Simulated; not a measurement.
**HF: geometry relaxation**

- system: HF
- method: RKS PBE0-D4/def2-TZVP

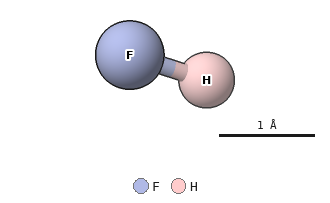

Figure 1. The starting structure (ball-and-stick view, seen at a tilt). Bond lengths as drawn: F–H 0.94 Å.

### The input
```yaml
crystal:
  periodic: [false, false, false]
  atoms:
    - {symbol: F, position_ang: [0.315523, 0.762943, -1.301814]}
    - {symbol: H, position_ang: [-0.355094, 0.107738, -1.274846]}
basis:
  gaussian: {orbitals: def2-TZVP}
hamiltonian: {xc: pbe0, dispersion: d4}
relax: {f_tol: 0.005, max_steps: 200}
```

Run as:
```bash
dft run in.yaml --threads 4 --pin off --events-out ev --progress --plain --max-ram 9574MiB
```

### The program's output
```
Functional definition: PBE0
  name "PBE0"
  cite "Adamo & Barone, J. Chem. Phys. 110, 6158 (1999) doi:10.1063/1.478522"
  cite "Perdew, Burke & Ernzerhof, Phys. Rev. Lett. 77, 3865 (1996) doi:10.1103/PhysRevLett.77.3865"
  parent pbe
  parameter a = 0.25
  parameter kappa = 0.804
  parameter beta = 0.06672455060314922
  exchange = (1 - a)*pbe_x(kappa = kappa, mu = beta*pi^2/3) + a*exact_x
  correlation = pbe_c(beta = beta)
200 factors; their error is unknown
mean field evaluation 1: about -2730.4106 eV, gradient 3.1e1 eV
mean field evaluation 2: about -2729.0854 eV, gradient 4.6e1 eV
mean field evaluation 4: about -2731.7797 eV, gradient 1.3e-1 eV
mean field evaluation 8: about -2731.7924 eV, gradient 1.1e-2 eV
mean field -2731.79238184 eV, -100.3915183571 hartree, gradient 6.8e-6 eV, S^2 0.000000; 0 other end points of the search recorded, 0 dependent functions left out
the calculation of the forces begins
reference -2731.79239053 eV, -100.3915186768 hartree; 5, 5 occupied and 32, 32 virtual orbitals, 200 factors
relax step   1: F+E_penalty+E_count = -2731.79390099 eV  Δ(F+E_penalty+E_count) = +0.000e0 eV  max|allowed force component| = 7.283e-1 eV/Å  Δτ_max = 0.0000 Å  (21 SCF iters, accepted)
these checks for a lower state are left out or cut short: starts, cluster_reference, orbital_swaps, neighbouring_geometries, increment
200 factors; their error is unknown
mean field evaluation 16: about -2731.7886 eV, gradient 2.2e-3 eV
mean field -2731.80126721 eV, -100.3918448886 hartree, gradient 2.4e-5 eV, S^2 0.000000; 0 other end points of the search recorded, 0 dependent functions left out
the calculation of the forces begins
reference -2731.80127571 eV, -100.3918452008 hartree; 5, 5 occupied and 32, 32 virtual orbitals, 200 factors
relax step   2: F+E_penalty+E_count = -2731.80278175 eV  Δ(F+E_penalty+E_count) = -8.881e-3 eV  max|allowed force component| = 1.622e-1 eV/Å  Δτ_max = 0.0071 Å  (25 SCF iters, accepted)
these checks for a lower state are left out or cut short: starts, cluster_reference, orbital_swaps, neighbouring_geometries, increment
200 factors; their error is unknown
mean field -2731.80169905 eV, -100.3918607585 hartree, gradient 2.5e-5 eV, S^2 0.000000; 0 other end points of the search recorded, 0 dependent functions left out
the calculation of the forces begins
reference -2731.80170749 eV, -100.3918610685 hartree; 5, 5 occupied and 32, 32 virtual orbitals, 200 factors
relax step   3: F+E_penalty+E_count = -2731.80321229 eV  Δ(F+E_penalty+E_count) = -4.305e-4 eV  max|allowed force component| = 7.771e-3 eV/Å  Δτ_max = 0.0020 Å  (25 SCF iters, accepted)
these checks for a lower state are left out or cut short: starts, cluster_reference, orbital_swaps, neighbouring_geometries, increment
200 factors; their error is unknown
mean field evaluation 32: about -2731.7890 eV, gradient 2.0e-5 eV
mean field -2731.80169949 eV, -100.3918607746 hartree, gradient 2.5e-5 eV, S^2 0.000000; 0 other end points of the search recorded, 0 dependent functions left out
the calculation of the forces begins
reference -2731.80170793 eV, -100.3918610848 hartree; 5, 5 occupied and 32, 32 virtual orbitals, 200 factors
relax step   4: F+E_penalty+E_count = -2731.80321283 eV  Δ(F+E_penalty+E_count) = -5.365e-7 eV  max|allowed force component| = 5.200e-3 eV/Å  Δτ_max = 0.0001 Å  (25 SCF iters, accepted)
these checks for a lower state are left out or cut short: starts, cluster_reference, orbital_swaps, neighbouring_geometries, increment
200 factors; their error is unknown
mean field -2731.80169997 eV, -100.3918607921 hartree, gradient 2.5e-5 eV, S^2 0.000000; 0 other end points of the search recorded, 0 dependent functions left out
the calculation of the forces begins
reference -2731.80170840 eV, -100.3918611022 hartree; 5, 5 occupied and 32, 32 virtual orbitals, 200 factors
relax step   5: F+E_penalty+E_count = -2731.80321326 eV  Δ(F+E_penalty+E_count) = -4.358e-7 eV  max|allowed force component| = 1.386e-6 eV/Å  Δτ_max = 0.0001 Å  (25 SCF iters, accepted)
200 factors; their error is unknown
mean field evaluation 64: about -2731.8017 eV, gradient 1.7e-4 eV
```

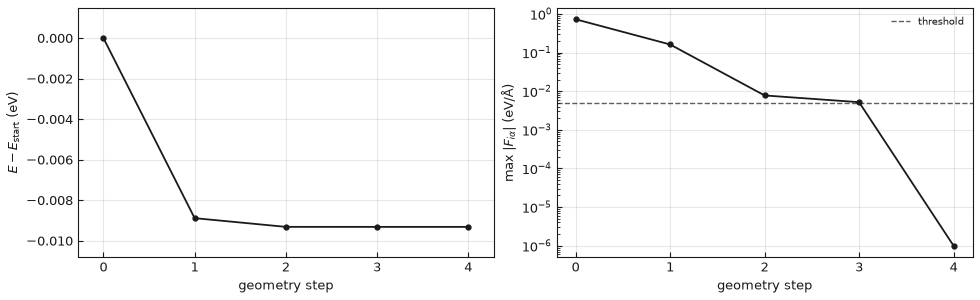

Figure 2. Progress of the relaxation, step by step (the first geometry is step 0 here and step 1 in the log). Over 4 geometry steps the energy falls by 0.009 eV. Largest force component: 0.73 eV/Å at the start, under 0.0001 eV/Å at the end. The largest moves after the best rigid fit, 0.009 Å, are those of F1 and H2. Largest moves by element: H 0.009 Å, F 0.009 Å. Among the contacts that change: F1–H2 0.938 → 0.920 Å. (Atoms are counted from 1 in the order of the input.)

```
mean field -2731.80169997 eV, -100.3918607921 hartree, gradient 2.5e-5 eV, S^2 0.000000; 1 other end points of the search recorded, 0 dependent functions left out
the calculation of the forces begins
reference -2731.80170840 eV, -100.3918611022 hartree; 5, 5 occupied and 32, 32 virtual orbitals, 200 factors
Total energy: -2731.80322170 eV, -100.3919167147 hartree
Atom 0 at     0.309125     0.756693    -1.301557 Å, force    -0.000001    -0.000001     0.000000 eV/Å
Atom 1 at    -0.348696     0.113988    -1.275103 Å, force     0.000001     0.000001    -0.000000 eV/Å
Dipole moment:    -0.286582    -0.279996     0.011525 e Å
```

### Trajectory as extended XYZ (Å, eV, eV/Å), 5 frames, from step=1 to step=5
```
2
Properties=species:S:1:pos:R:3:forces:R:3 step=1 energy=-2731.79390
F     0.3155    0.7629   -1.3018   -0.7283  -0.7115   0.0293
H    -0.3551    0.1077   -1.2748    0.7283   0.7115  -0.0293
2
Properties=species:S:1:pos:R:3:forces:R:3 step=2 energy=-2731.80278
F     0.3105    0.7580   -1.3016   -0.1622  -0.1584   0.0065
H    -0.3501    0.1127   -1.2750    0.1622   0.1584  -0.0065
2
Properties=species:S:1:pos:R:3:forces:R:3 step=3 energy=-2731.80321
F     0.3091    0.7566   -1.3016    0.0078   0.0076  -0.0003
H    -0.3486    0.1141   -1.2751   -0.0078  -0.0076   0.0003
2
Properties=species:S:1:pos:R:3:forces:R:3 step=4 energy=-2731.80321
F     0.3092    0.7567   -1.3016   -0.0052  -0.0051   0.0002
H    -0.3487    0.1139   -1.2751    0.0052   0.0051  -0.0002
2
Properties=species:S:1:pos:R:3:forces:R:3 step=5 energy=-2731.80321
F     0.3091    0.7567   -1.3016    0.0000   0.0000   0.0000
H    -0.3487    0.1140   -1.2751    0.0000   0.0000   0.0000
```

### Results in brief

```csv
quantity,value
outcome,converged
total energy,−2731.8032 eV
mean-field energy,−2731.8017 eV
dispersion energy,−0.0015 eV
SCF solution under orbital rotations,stable
largest force (length of the vector) at the end,under 0.001 eV/Å
dipole moment,1.93 D
hardware,"4 threads of Arm Neoverse V1, 23 GiB of memory available, shared host"
wall time,0.65 s (CPU time 1.6 s)
peak memory,0.36 GiB
```
